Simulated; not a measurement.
# Neighbours in LaSe, shell by shell

LaSe (space group Fm3̄m, No. 225), with a = 6.019 Å. The picture shows the structure after relaxing cell and atoms with PBEsol.

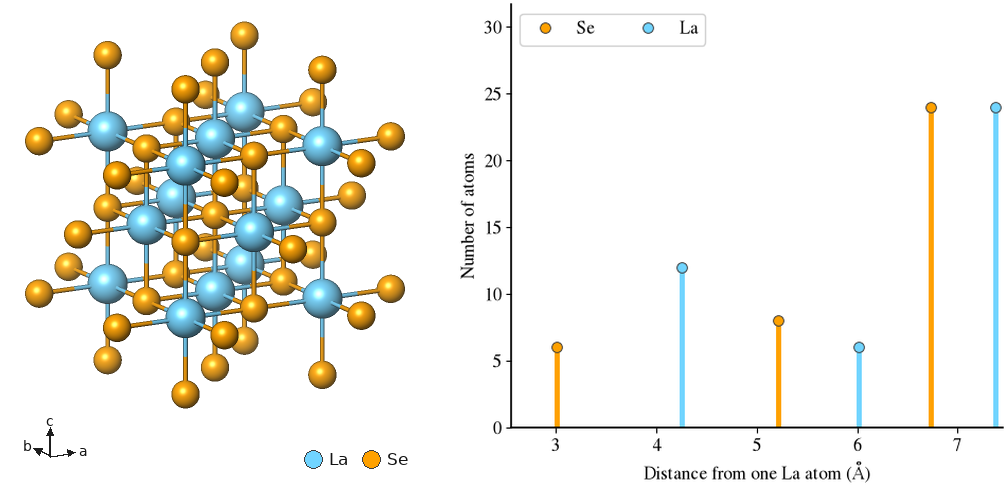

Counting outward from one La, the atoms come in shells: 6 Se at 3.01 Å, 12 La at 4.26 Å, 8 Se at 5.21 Å and 6 La at 6.02 Å. These are the distances at which a pair distribution function of the crystal peaks. The nearest other La atoms lie 4.26 Å away, 1.41 times as far as the first shell.

```
distance (Å)  element  atoms
       3.009       Se      6
       4.256       La     12
       5.213       Se      8
       6.019       La      6
       6.729       Se     24
       7.372       La     24
```

The run (cell relaxation, PBEsol, LaSe, 2 atoms, k-mesh 12×12×12, cutoff 420 eV) took 5.5 s on 4 threads of Arm Neoverse V2, shared host.
